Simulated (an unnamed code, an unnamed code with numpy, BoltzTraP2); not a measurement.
# SnS: band edges, effective masses and transport, part 4 of 4

Aim: where do the bands of SnS have their extrema, how heavy are electrons and holes, and what Seebeck coefficient follows?

unnamed code; DFT PBEsol, scalar-relativistic, plane waves, PAW.

So far, hole density-of-states mass at 300 K (m_e): step 8 (Boltzmann transport at constant relaxation time) 0.511.

### 9. The same bands in BoltzTraP2

BoltzTraP2 reads the same dense bands, as an independent check.

This step: DFT PBEsol, scalar-relativistic, plane waves, PAW; rigid bands, constant relaxation time (BoltzTraP2 26.3.1).

Run with:

```bash
$ btp2 -vv -n 4 interpolate -m 5 -e -0.1 -E 0.1 boltztrap.boltztrap
$ btp2 -vv -n 4 integrate interpolation.bt2 300:1000:300
```

Numbers of over 12 decimals in the logs are rounded to 6 here.

What it wrote:

```text
[... loader messages cut ...]
INFO    │ successfully loaded a VASP calculation
INFO    │ Fermi energy: 0.312187
INFO    │ Number of independent second-order linear response tensors: 3
INFO    │ Nvalence (before BANDANA) = 80.0
INFO    │ BANDANA output
INFO    │ 31 0.126162 0.213818 True
INFO    │ 32 0.149847 0.221797 True
INFO    │ 33 0.149847 0.227923 True
INFO    │ 34 0.155552 0.234912 True
INFO    │ 35 0.155552 0.235977 True
INFO    │ 36 0.204531 0.273852 True
INFO    │ 37 0.207997 0.282139 True
INFO    │ 38 0.237912 0.297645 True
INFO    │ 39 0.237912 0.299182 True
INFO    │ 40 0.325192 0.400388 True
INFO    │ 41 0.336739 0.405616 True
INFO    │ 42 0.350778 0.430323 True
INFO    │ 43 0.356464 0.430323 True
INFO    │ 44 0.375511 0.466438 True
INFO    │ 45 0.375659 0.466438 True
INFO    │ 46 0.391822 0.473309 True
INFO    │ 47 0.391822 0.480557 True
INFO    │ Nvalence (after BANDANA chops off low and high lying bands) = 18.0
INFO    │ there are 196 irreducible k points in the input
INFO    │ 980 irreducible k points have been requested
INFO    │ 8 unique rotations
INFO    │ 7840 total k points in the sphere
INFO    │ 1192 irreducible k points have been generated
INFO    │ the interpolation took 0.142 s
INFO    │ about to save the results to <dir>
INFO    │ saving the results took 0.109 s
INFO    │ successfully loaded a BT2 calculation
INFO    │ Fermi energy: 0.312187
INFO    │ sucessfully loaded interpolation.bt2
INFO    │ rebuilding the bands took 0.261 s
INFO    │ computing the DOS took 0.184 s
INFO    │ smoothing the DOS took 0.00091 s
INFO    │ Temperatures: [300. 600. 900.]
INFO    │ Fermi level from DFT: 0.312187
INFO    │ Refined Fermi level: 0.312292
INFO    │ Intrinsic chemical potential for each T: [0.31229152 0.31229152 0.31229152]
INFO
```

The job ended after 6.3 s (4 threads of Arm Neoverse N1, shared host; peak memory 1.4 GiB; 7 s of CPU time).

Resolved: 1.6 or more steps of the interpolation mesh to the thermal or Fermi wavevector, and some 400 points in the thermal shell; interpolated between the rows of .condtens and .halltens to the stated doping. Transport, by row:

```
T (K)  doping (cm^-3, + holes)  mu - E_VBM (eV)  S x (uV/K)  S y (uV/K)  S z (uV/K)  sigma/tau x (1/(Ω m s))  sigma/tau y (1/(Ω m s))  sigma/tau z (1/(Ω m s))  kappa_e/tau x (W/(m K s))  kappa_e/tau y (W/(m K s))  kappa_e/tau z (W/(m K s))  R_H xyz, B along z (cm³/C)  resolved by the mesh
  300                 -1.00e21            1.085       -54.8       -43.2       -36.5                  1.23e20                  6.48e19                  6.11e19                    1.03e15                    4.57e14                    4.57e14                     -0.0051                    no
  300                 -3.00e20           0.9518       -90.6       -45.7       -64.4                  5.09e19                  3.24e19                  2.34e19                    2.33e14                    2.23e14                    1.84e14                     -0.0121                    no
  300                 -1.00e20           0.8554      -178.5       -61.4       -72.6                  6.49e18                  1.47e19                  1.01e19                    8.32e13                    1.26e14                    7.75e13                     -0.0557                    no
  300                 -3.00e19           0.7644      -144.6      -101.6       -95.3                  1.53e18                  6.90e18                  3.86e18                    1.64e13                    3.73e13                    2.63e13                      -0.196                    no
  300                 -1.00e19           0.7102      -196.9      -162.7      -176.1                  5.07e17                  2.53e18                  1.46e18                    4.32e12                    1.58e13                    7.03e12                      -0.594                    no
  300                 -1.00e18           0.6373      -374.3      -333.4      -389.4                  5.14e16                  3.00e17                  1.32e17                    3.95e11                    1.65e12                    5.25e11                        -5.3                    no
  300                  1.00e18           0.0576       543.7       544.2       510.6                  1.14e16                  1.18e17                  4.34e16                    8.39e10                    4.72e11                    2.86e11                        6.41                    no
  300                  1.00e19           -0.004         351       342.7       320.7                  1.14e17                  1.21e18                  4.19e17                    8.23e11                    4.97e12                    2.73e12                       0.616                    no
  300                  3.00e19          -0.0365       265.5         244       238.8                  3.38e17                  3.70e18                  1.19e18                    2.41e12                    1.62e13                    7.63e12                       0.195                    no
  300                  1.00e20          -0.0802       181.3       141.2         159                  1.12e18                  1.16e19                  3.64e18                    8.12e12                    6.32e13                    2.36e13                       0.058                    no
  300                  3.00e20          -0.1437       122.3        91.8        98.9                  3.79e18                  2.91e19                  1.06e19                    2.69e13                    1.89e14                    7.33e13                      0.0195                    no
  300                  1.00e21          -0.2937        44.6        33.6        37.7                  1.88e19                  7.48e19                  4.01e19                    1.34e14                    5.64e14                    2.83e14                     0.00462                    no
  600                 -1.00e21             1.07       -90.9       -68.3       -75.3                  1.29e20                  6.25e19                  5.92e19                    1.73e15                    8.73e14                    7.76e14                     -0.0049                    no
  600                 -3.00e20           0.9247      -157.5       -92.6        -117                  4.12e19                  2.87e19                  2.25e19                    4.79e14                    4.09e14                    3.32e14                     -0.0135                    no
  600                 -1.00e20           0.8202      -252.7      -122.3        -148                  1.02e19                  1.36e19                  9.17e18                    1.51e14                    1.95e14                    1.46e14                     -0.0412                    no
  600                 -3.00e19           0.7249      -330.9      -183.2      -204.6                  2.37e18                  5.28e18                  3.24e18                    5.03e13                    6.63e13                    4.87e13                      -0.149                    no
  600                 -1.00e19           0.6548      -407.8      -262.1      -284.6                  7.27e17                  1.95e18                  1.15e18                    1.72e13                    2.31e13                    1.60e13                      -0.462                    no
  600                 -1.00e18           0.5289      -594.7      -449.7      -476.9                  7.02e16                  2.07e17                  1.18e17                    1.79e12                    2.72e12                    1.68e12                       -4.63                    no
  600                  1.00e18           0.2101       641.4       603.9       617.8                  1.32e16                  1.06e17                  3.84e16                    4.48e11                    1.61e12                    8.44e11                        5.25                   yes
  600                  1.00e19           0.0899       463.7       412.6       431.5                  1.31e17                  1.05e18                  3.79e17                    1.74e12                    9.39e12                    4.42e12                       0.543                   yes
  600                  3.00e19           0.0303       370.8       318.7       339.4                  3.96e17                  3.12e18                  1.13e18                    5.16e12                    2.82e13                    1.31e13                        0.18                   yes
  600                  1.00e20          -0.0417       271.6       218.1       242.4                  1.36e18                  1.01e19                  3.72e18                    1.74e13                    9.57e13                    4.30e13                       0.053                   yes
  600                  3.00e20          -0.1264       183.8       133.2       159.5                  4.50e18                  2.81e19                  1.13e19                    5.60e13                    2.87e14                    1.30e14                      0.0168                    no
  600                  1.00e21          -0.2808        92.9        60.6        75.6                  1.82e19                  7.35e19                  3.81e19                    2.47e14                    9.61e14                    4.74e14                     0.00426                   yes
  900                 -1.00e21            1.046      -121.8       -95.5      -105.7                  1.23e20                  5.94e19                  5.54e19                    2.15e15                    1.17e15                    1.03e15                    -0.00483                    no
  900                 -3.00e20           0.8848      -205.8      -137.1        -162                  3.81e19                  2.55e19                  2.06e19                    6.54e14                    5.24e14                    4.23e14                     -0.0143                    no
  900                 -1.00e20           0.7661      -297.6      -186.6      -216.5                  1.14e19                  1.10e19                  8.00e18                    2.14e14                    2.26e14                    1.78e14                     -0.0406                    no
  900                 -3.00e19           0.6546      -397.4        -263      -294.2                  3.11e18                  3.91e18                  2.65e18                    6.69e13                    8.03e13                    6.12e13                      -0.134                   yes
  900                 -1.00e19           0.5635      -487.1      -340.5      -374.8                  1.01e18                  1.41e18                  9.26e17                    2.53e13                    3.87e13                    2.59e13                      -0.395                   yes
  900                 -1.00e18           0.4196        -567        -262        -365                  1.71e17                  2.92e17                  1.76e17                    1.94e13                    6.48e13                    3.23e13                       -1.77                    no
  900                  1.00e18           0.3451      -330.1       164.6        22.9                  8.65e16                  2.42e17                  1.20e17                    3.26e13                    7.62e13                    4.44e13                       -1.17                    no
  900                  1.00e19           0.2033       428.3       438.6         452                  1.60e17                  9.38e17                  3.82e17                    1.95e13                    3.11e13                    1.92e13                       0.409                   yes
  900                  3.00e19           0.1165       412.9         362       386.9                  4.51e17                  2.73e18                  1.11e18                    1.42e13                    4.27e13                    2.18e13                        0.16                   yes
  900                  1.00e20           0.0153       319.9       262.3         289                  1.52e18                  8.87e18                  3.67e18                    3.00e13                    1.24e14                    5.90e13                      0.0482                   yes
  900                  3.00e20          -0.0921       229.1       173.8         200                  4.80e18                  2.50e19                  1.10e19                    9.05e13                    3.70e14                    1.75e14                      0.0155                   yes
  900                  1.00e21          -0.2547       138.5        93.6       111.6                  1.73e19                  6.71e19                  3.45e19                    3.48e14                    1.21e15                    5.99e14                      0.0041                   yes
```

Where its mesh resolves the carriers it lies within 1 µV/K of the own sums, in the mean over directions.

### 10. Transport again, with the gap or the interpolation changed

A gap that is too small overstates the minority carriers when hot, so the conduction bands are shifted up rigidly.

This step: DFT PBEsol, scalar-relativistic, plane waves, PAW (unnamed code with numpy post-processing).

This step gave:

```yaml
gap_used: 1.16 eV
```

Mean of the diagonal. Seebeck coefficient against n-type doping:

```
n-type doping (cm^-3)  300 K (μV/K)  600 K (μV/K)  900 K (μV/K)
               1.0e17          -556          -705          -697
               1.0e18          -360          -508          -600
               3.0e18          -270          -415          -507
               1.0e19             -          -318          -406
               3.0e19             -          -238          -318
               1.0e20         -92.2          -171          -233
               3.0e20         -67.7          -124          -168
               1.0e21         -40.4         -76.6          -107
```

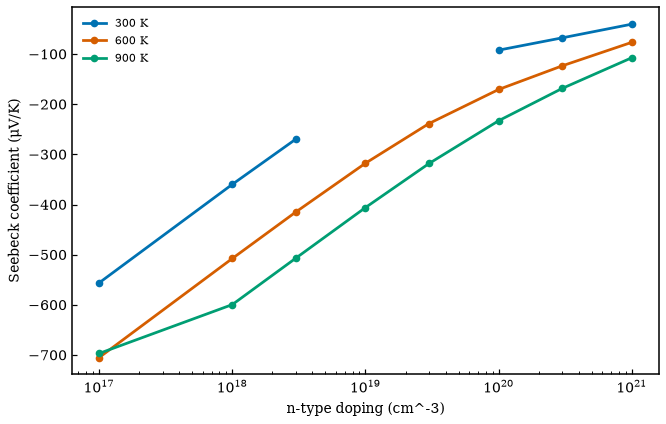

Seebeck coefficient against n-type doping.

Mean of the diagonal. Seebeck coefficient against p-type doping:

```
p-type doping (cm^-3)  300 K (μV/K)  600 K (μV/K)  900 K (μV/K)
               1.0e17           729           833           312
               1.0e18           531           635           673
               3.0e18           437           540           589
               1.0e19           337           437           487
               3.0e19           250           344           393
               1.0e20           166           245           291
               3.0e20           100           159           201
               1.0e21          37.3            76           114
```

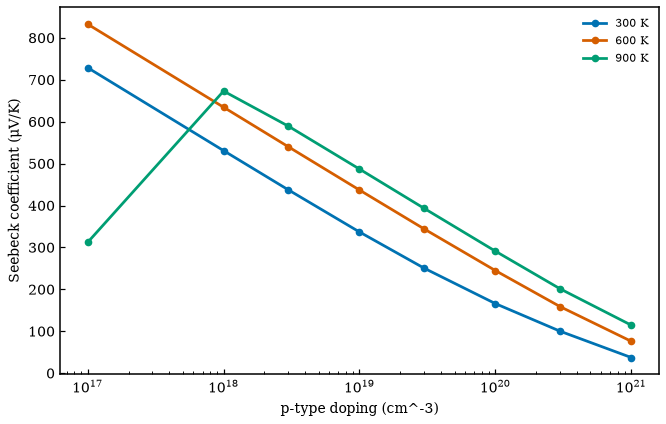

Seebeck coefficient, plotted against p-type doping.

Settings: bands on 6×12×12 points, 1264 star functions (5 a point), sums on 28×81×72; conduction bands shifted by 0.49 eV, to a gap of 1.16 eV (a typed value near the measured gaps).

For p-type 1e18 cm⁻³ at 900 K the Seebeck coefficient goes from -50 to 673 µV/K.

### 11. Results

* gap: 0.666 eV, indirect
* valence-band maximum: Γ–Z at 0.89
* conduction-band minimum: Γ–Y at 0.65
* electron masses (mₑ): 0.107, 0.185, 0.646
* electron valleys: 2
* hole masses (mₑ): 0.171, 0.235, 2.55
* hole valleys: 2
* Seebeck coefficient at 300 K, p-type 1e19 cm⁻³ (x, y, z): 352, 334, 325 µV/K

**Reading.** SnS has an indirect gap of 0.67 eV at this level, from Γ–Z at 0.89 to Γ–Y at 0.65, with conductivity masses of 0.18 mₑ (from the curvature) for electrons and 0.29 mₑ for holes. The conduction valley is strongly anisotropic: its heaviest mass is 6.0 times its lightest. A second conduction valley lies only 0.183 eV higher and fills at high doping or temperature. At 1e20 cm⁻³ and 300 K the power factor over τ is larger for holes, by a factor of 1.3; equal relaxation times are assumed, which favours heavy bands. At low doping and high temperature, carriers excited across this gap cut the Seebeck coefficient and raise the Lorenz number. BoltzTraP2 and the finer own interpolation differ by 1 µV/K in the median over 12 shared points, 1 at most. Between 1e17 and 1e18 cm⁻³ the Seebeck coefficient of holes falls by 198 µV/K, the (k/e) ln 10 = 198 µV/K a decade of a non-degenerate gas. Semilocal functionals usually give gaps that are too small, and light masses that are too light along with them. Spin–orbit coupling is left out, which can shift and split bands of the heavier elements. The cell is held at the given size, where this functional leaves a pressure of -1.1 GPa; gaps, masses and elastic constants belong to that cell. Principal masses come from a fit over all directions and scatter against single directions by up to about 15 % where the bands are not parabolic.

Comparison with the measured values:

| quantity | measured | PBEsol |
| --- | --- | --- |
| band gap (least gap) (eV) | 1.09 | 0.67 (-0.42 eV) |

Measured values from arxiv:2409.17412 (2024).

How well it matches: The band gap is off by -0.42 eV. An optical gap can lie under the band gap by the exciton's binding. Spin-orbit coupling, left out here, can change the gap with such heavy elements. Zero-point and thermal motion shift the measured gap.

[Launcher and loader lines and one remark on files are left out of these logs.]

[Logs are printed without paths, hosts, clocks, repeated set-up lines and the standing remarks that a program may print on its own settings, such as how far it seeks lower states.]

[Hosts, paths, dates, database ids (printed as entryN), source tags and the programs' standing remarks are cut or masked in the printed files.]
